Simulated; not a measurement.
# Optical spectrum of TeWSe (model structure), level by level, part 2 of 2

Settings are changed, step by step, from a base run on TeWSe (model structure). The structure is a model built here, which may or may not match a known phase.

DFT, PBE, plane-wave PAW, default files, scalar-relativistic, independent-particle optical response without local fields.

So far. Step 4 (Spin-orbit coupling): The static polarisability goes from 9.01 to 9.25 Å, the least direct gap goes from 1.35 to 1.06 eV, the onset goes from 1.35 to 1.06 eV and the strongest peak, at 3.76 eV before, now lies at 3.01 eV, at 8.9 times the base run's time.

**6. Line width, 0.03 eV**

Only the lines' width or shape changes, not the transitions.

File input.yaml:

```yaml
crystal:
  lattice:
    - [3.4372130576, 2.9e-09, 0.0]
    - [-1.7186065313, 2.9767138246, 0.0]
    - [0.0, 0.0, 30.7078389945]
  atoms:
    - { symbol: W, position: [0.6666666667, 0.3333333333, 0.3216210067] }
    - { symbol: Te, position: [0.0, 0.0, 0.2606366887] }
    - { symbol: Se, position: [0.0, 0.0, 0.3744967142] }
  periodic: [true, true, false]
kpoints:
  mp_grid: { grid: [9, 9, 1] }
scf:
  occupations: { method: fixed }
hamiltonian:
  xc: pbe
  pseudopotentials: { kind: paw }
output:
  optics:
    e_range: [0, 20]
    de: 0.05
    sigma: 0.03
    nscf_kmesh: { grid: [18, 18, 1] }
    bands: { spectra_wanted_up_to: 20 }
```

On the command line:

```
$ dft run input.yaml --threads 4 --pin off --max-ram 8192MiB --backend cpu --events-out ev --progress --plain --runs-dir out
```

Numbers of over 12 decimals in the logs are rounded to 6 here.

The log of the run:

```text
[...]
Crystal: 3 atoms, lattice volume = 314.190 Å³
Basis set: ecut = 420 eV, 6091 PW (Γ)
Bands: 28, of which v1, the nominal top of the filled ones, is band 23 counted from 1 (22 counted from 0)
[...]
k-points: 12 of 81 (time reversal used)
[...]
SCF 1 converged in 14 iterations: F = -22834.706342 eV  dr2 = 1.76e-12
[...]
SCF converged after 14 iterations
Free energy (F): -22834.706342 eV
[...]
Fermi energy:    -4.928706 eV
[...]
(head of the table of spectra)
# eps_inf(xx yy zz) = 4.680106 4.680106 2.859470
# eps_inf_bands = all
# eps_inf_summed_bands(xx yy zz) = 4.667705 4.667705 2.847577
# eps_inf_completed(xx yy zz) = 4.680106 4.680106 2.859470
# k_sum = mesh_cells
# eps2_relative_error = 0.0006
# eps_inf_relative_error = 0.0039
# f_sum_n_eff(xx yy zz) = 29.960303 29.960303 30.062192 of n_electrons = 46.000000
# f_sum_n_eff_momentum_only(xx yy zz) = 21.114222 21.114222 21.164316
# n_bands = 117
# n_bands_set_by = photon_energy
# valid_up_to_ev = 27.231134
# evaluated_top_ev = 104.750000
# all_electron_strengths = true
# band_completion = completed
# lanczos_steps = 5
# wanted_up_to_ev = 20.000000
# change_inside_cells = 0.0006 (estimated)
```

Wall time 86 s (4 threads of AMD EPYC 9R14 (Zen 4), shared host); peak memory 1.7 GiB.

Read-outs, printed or worked out from the files:

```
static polarisability along x                         : 8.993 Å
onset (0.5 % absorbance, or the direct gap if higher) : 1.351 eV
strongest absorbance peak                             : 3.057 eV
peak absorbance                                       : 26.04 %
least direct gap on the mesh                          : 1.351 eV
bands summed                                          : 117
spectra valid up to                                   : 27.23 eV
program's estimate of the k-sum error in Im epsilon   : 0.06 %
electrons in the f-sum                                : 29.96
```

The absorbance of the free sheet has structure finer than the step of the table below, so its rows give means over 1 eV, whole bins alone (the curve runs from 0 to 20 eV). Peaks (eV: height): base run 2.1: 13.9, 3.0: 20.6, 3.8: 21.4, 4.5: 19.5, 5.7: 18.7, 9.2: 14.5; line width, 0.03 eV 2.1: 16.6, 3.0: 26.0, 3.5: 24.0, 3.8: 23.7, 4.5: 24.3, 5.7: 23.7, 6.0: 22.5.

The runs together. Table of absorbance of the free sheet by photon energy; means over each step:

```
photon energy (eV)  base run (%)  line width, 0.03 eV (%)
                 1         0.656                    0.663
                 2          9.13                     9.17
                 3          16.8                     16.5
                 4          18.3                     18.3
                 5          16.4                     16.1
                 6          14.8                     14.8
                 7          9.94                     9.91
                 8          10.6                     10.7
                 9          13.0                     13.0
                10          12.3                     12.3
                11          9.73                     9.70
                12          8.02                     8.02
                13          7.13                     7.12
                14          5.80                     5.79
                15          5.33                     5.32
                16          4.25                     4.24
                17          3.00                     3.01
                18          2.54                     2.52
                19          2.04                     2.05
```

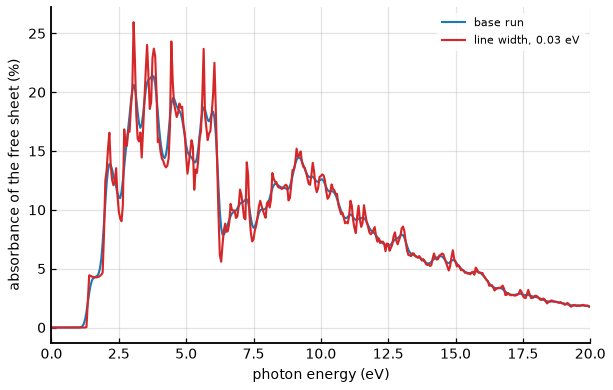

Absorbance of the free sheet against photon energy.

The static polarisability hardly moves (9.006 to 8.993 Å), the least direct gap stays at 1.35 eV, the onset stays at 1.35 eV and the strongest peak, at 3.76 eV before, now lies at 3.06 eV (another peak of like height takes the lead), at about the same cost.

**7. Coarser mesh, 9×9×1**

The spectrum is a sum over the zone, so the mesh is the first thing to converge.

input.yaml, as its differences from that of step 6:

```diff
@@ -21,4 +21,4 @@
     de: 0.05
-    sigma: 0.03
-    nscf_kmesh: { grid: [18, 18, 1] }
+    sigma: 0.15
+    nscf_kmesh: { grid: [9, 9, 1] }
     bands: { spectra_wanted_up_to: 20 }
```

The log of the run:

```text
[...]
Crystal: 3 atoms, lattice volume = 314.190 Å³
Basis set: ecut = 420 eV, 6091 PW (Γ)
Bands: 28, of which v1, the nominal top of the filled ones, is band 23 counted from 1 (22 counted from 0)
[...]
k-points: 12 of 81 (time reversal used)
[...]
SCF 1 converged in 14 iterations: F = -22834.706342 eV  dr2 = 1.76e-12
[...]
SCF converged after 14 iterations
Free energy (F): -22834.706342 eV
[...]
Fermi energy:    -4.928706 eV
[...]
(head of the table of spectra)
# eps_inf(xx yy zz) = 4.685743 4.685743 2.860331
# eps_inf_bands = all
# eps_inf_summed_bands(xx yy zz) = 4.673685 4.673685 2.848731
# eps_inf_completed(xx yy zz) = 4.685743 4.685743 2.860331
# k_sum = mesh_cells
# eps2_relative_error = 0.0006
# eps_inf_relative_error = 0.0039
# f_sum_n_eff(xx yy zz) = 30.155531 30.155531 30.257184 of n_electrons = 46.000000
# f_sum_n_eff_momentum_only(xx yy zz) = 21.158666 21.158666 21.203507
# n_bands = 119
# n_bands_set_by = photon_energy
# valid_up_to_ev = 27.375612
# evaluated_top_ev = 105.900000
# all_electron_strengths = true
# band_completion = completed
# lanczos_steps = 5
# wanted_up_to_ev = 20.000000
# change_inside_cells = 0.0011 (estimated)
```

The job ended after 37 s (4 threads; peak memory 1.3 GiB; 2.3 min of CPU time).

Read-outs, printed or worked out from the files:

```
static polarisability along x : 9.007 Å
strongest absorbance peak     : 3.755 eV
peak absorbance               : 21.42 %
bands summed                  : 119
spectra valid up to           : 27.38 eV
electrons in the f-sum        : 30.16
```

The absorbance of the free sheet has structure finer than the step of the table below, so its rows give means over 1 eV, whole bins alone (the curve runs from 0 to 20 eV). Peaks (eV: height): base run 2.1: 13.9, 3.0: 20.6, 3.8: 21.4, 4.5: 19.5, 5.7: 18.7, 9.2: 14.5; coarser mesh, 9×9×1 2.1: 13.9, 3.0: 20.6, 3.8: 21.4, 4.5: 19.5, 5.7: 18.7, 9.2: 14.5.

The runs together. Table of absorbance of the free sheet by photon energy; means over each step:

```
photon energy (eV)  base run (%)  coarser mesh, 9×9×1 (%)
                 1         0.656                    0.656
                 2          9.13                     9.13
                 3          16.8                     16.8
                 4          18.3                     18.3
                 5          16.4                     16.4
                 6          14.8                     14.8
                 7          9.94                     9.94
                 8          10.6                     10.6
                 9          13.0                     13.0
                10          12.3                     12.3
                11          9.73                     9.73
                12          8.02                     8.02
                13          7.13                     7.13
                14          5.80                     5.80
                15          5.33                     5.33
                16          4.25                     4.25
                17          3.00                     3.00
                18          2.54                     2.54
                19          2.04                     2.04
```

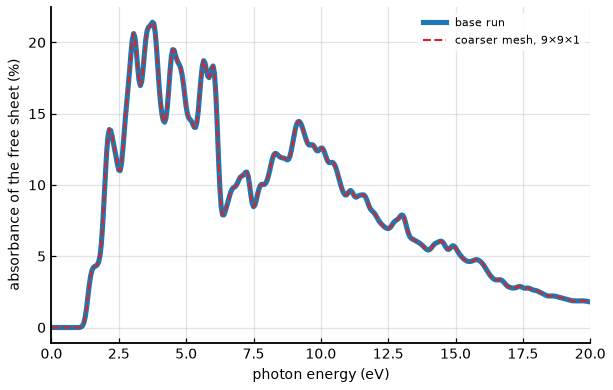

Absorbance of the free sheet against photon energy.

The static polarisability stays at 9.01 Å, the least direct gap stays at 1.35 eV, the onset stays at 1.35 eV and the strongest peak stays at 3.76 eV, in 49 % of the base run's time.

**8. Functional LDA**

The cell stays as it is, so only the potential changes with the functional.

This step: DFT, LDA, plane-wave PAW, default files, scalar-relativistic, independent-particle optical response without local fields.

input.yaml, as its differences from that of step 7:

```diff
@@ -15,3 +15,3 @@
 hamiltonian:
-  xc: pbe
+  xc: lda
   pseudopotentials: { kind: paw }
@@ -22,3 +22,3 @@
     sigma: 0.15
-    nscf_kmesh: { grid: [9, 9, 1] }
+    nscf_kmesh: { grid: [18, 18, 1] }
     bands: { spectra_wanted_up_to: 20 }
```

The log of the run:

```text
[...]
Crystal: 3 atoms, lattice volume = 314.190 Å³
Basis set: ecut = 420 eV, 6091 PW (Γ)
Bands: 28, of which v1, the nominal top of the filled ones, is band 23 counted from 1 (22 counted from 0)
[...]
k-points: 12 of 81 (time reversal used)
[...]
SCF 1 converged in 13 iterations: F = -22341.054486 eV  dr2 = 1.99e-12
[...]
SCF converged after 13 iterations
Free energy (F): -22341.054486 eV
[...]
Fermi energy:    -5.208686 eV
[...]
(head of the table of spectra)
# eps_inf(xx yy zz) = 4.766597 4.766597 2.882968
# eps_inf_bands = all
# eps_inf_summed_bands(xx yy zz) = 4.754450 4.754450 2.871293
# eps_inf_completed(xx yy zz) = 4.766597 4.766597 2.882968
# k_sum = mesh_cells
# eps2_relative_error = 0.0005
# eps_inf_relative_error = 0.0039
# f_sum_n_eff(xx yy zz) = 30.196775 30.196775 30.304057 of n_electrons = 46.000000
# f_sum_n_eff_momentum_only(xx yy zz) = 21.160813 21.160813 21.203035
# n_bands = 118
# n_bands_set_by = photon_energy
# valid_up_to_ev = 27.344054
# evaluated_top_ev = 105.650000
# all_electron_strengths = true
# band_completion = completed
# lanczos_steps = 5
# wanted_up_to_ev = 20.000000
# change_inside_cells = 0.0005 (estimated)
```

The job ended after 74 s (4 threads; peak memory 1.8 GiB; 4.7 min of CPU time).

Numbers from this step:

- static polarisability along x: 9.204 Å
- onset (0.5 % absorbance, or the direct gap if higher): 1.334 eV
- strongest absorbance peak: 3.716 eV
- peak absorbance: 21.76 %
- least direct gap on the mesh: 1.334 eV
- bands summed: 118
- spectra valid up to: 27.34 eV
- program's estimate of the k-sum error in Im epsilon: 0.05 %
- electrons in the f-sum: 30.20

The absorbance of the free sheet has structure finer than the step of the table below, so its rows give means over 1 eV, whole bins alone (the curve runs from 0 to 20 eV). Peaks (eV: height): base run 2.1: 13.9, 3.0: 20.6, 3.8: 21.4, 4.5: 19.5, 5.7: 18.7, 9.2: 14.5; functional LDA 2.1: 14.0, 3.0: 20.8, 3.7: 21.7, 4.5: 19.7, 5.6: 18.7, 9.2: 14.7.

The runs together. Absorbance of the free sheet against photon energy; means over each step:

```
photon energy (eV)  base run (%)  functional LDA (%)
                 1         0.656               0.720
                 2          9.13                9.33
                 3          16.8                17.5
                 4          18.3                18.4
                 5          16.4                16.4
                 6          14.8                14.4
                 7          9.94                10.0
                 8          10.6                10.3
                 9          13.0                12.9
                10          12.3                12.0
                11          9.73                9.50
                12          8.02                7.89
                13          7.13                7.00
                14          5.80                5.77
                15          5.33                5.36
                16          4.25                4.25
                17          3.00                3.01
                18          2.54                2.61
                19          2.04                2.09
```

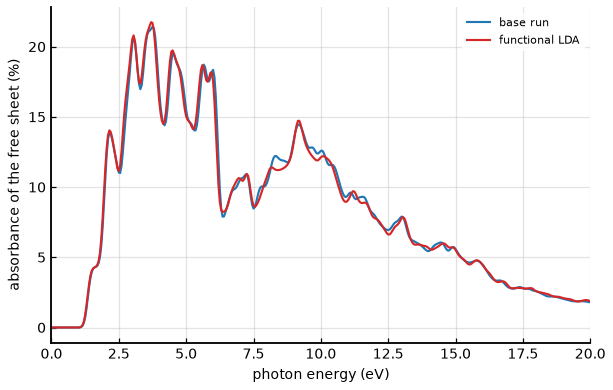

Absorbance of the free sheet against photon energy.

The static polarisability goes from 9.01 to 9.20 Å, the least direct gap goes from 1.35 to 1.33 eV, the onset goes from 1.35 to 1.33 eV and the strongest peak goes from 3.76 to 3.72 eV, at about the same cost.

**9. Runs side by side**

Missteps, static runs and runs along another axis are left out of this table.

Times are for 4 threads of AMD EPYC 9R14 (Zen 4), shared host. The series side by side:

```
no.                  run  onset (0.5 % absorbance, or the direct gap if higher) (eV)  strongest absorbance peak (eV)  static polarisability along x (Å)    time  memory (GiB)
  1             spectrum                                                       1.351                           3.755                              9.006    76 s           1.8
  2  spin-orbit coupling                                                       1.061                           3.006                              9.245  11 min           4.8
  3  line width, 0.03 eV                                                       1.351                           3.057                              8.993    86 s           1.7
  4  coarser mesh, 9×9×1                                                       1.351                           3.755                              9.007    37 s           1.3
  5       functional LDA                                                       1.334                           3.716                              9.204    74 s           1.8
```

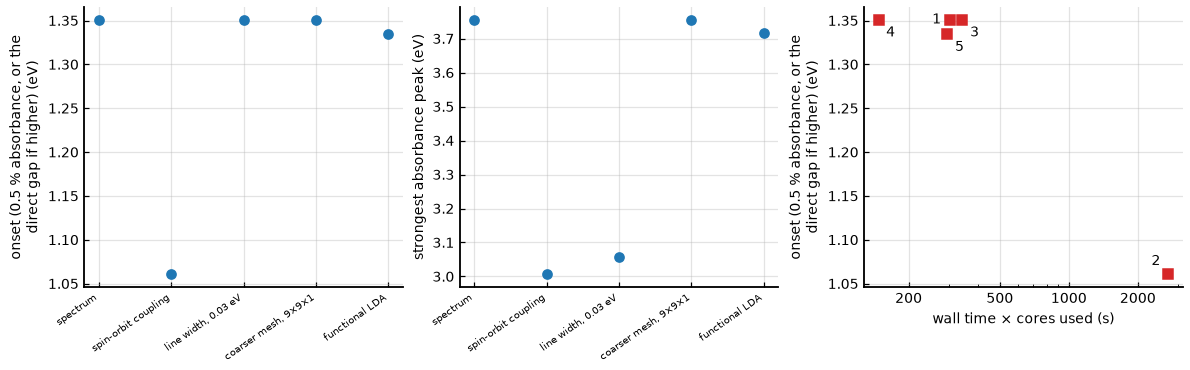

The series as plots; the last panel sets the first result against cost, with the runs numbered as in the table.

**10. Outcome**

```json
{"static polarisability along x": "9.01 Å", "onset (0.5 % absorbance, or the direct gap if higher)": "1.35 eV", "strongest absorbance peak": "3.76 eV", "peak absorbance": "21.4 %"}
```

What this shows: The static polarisability, missteps apart, moves most in “spin-orbit coupling” (+3 %) and “functional LDA” (+2 %). It changes by under 1 % in “line width, 0.03 eV” and “coarser mesh, 9×9×1”. Lines 0.15 eV wide carry a tail of absorption under the direct gap, past the threshold already at 1.22 eV. Across the runs of step 9 the onset (0.5 % absorbance, or the direct gap if higher) runs from 1.06 eV (spin-orbit coupling) to 1.35 eV (spectrum), while the wall time spans a factor of 18. Excitons and phonon-assisted transitions are missing, and so are local fields; PBE gaps are as a rule too small, which pulls the onset down and the polarisability up. In the base run ε includes the program's bounded estimate of what the bands above those summed add. Spin-orbit coupling is left out of the base run although heavy atoms are present. In the base run the cell is 30.7 Å high, and the in-plane polarisability is (ε − 1) times that height over 4π; a run in another cell uses its own height.

[Logs are printed without paths, hosts, clocks, repeated set-up lines and the standing remarks that a program may print on its own settings, such as how far it seeks lower states.]

[Hosts, paths, dates, database ids (printed as entryN), source tags and the programs' standing remarks are cut or masked in the printed files.]
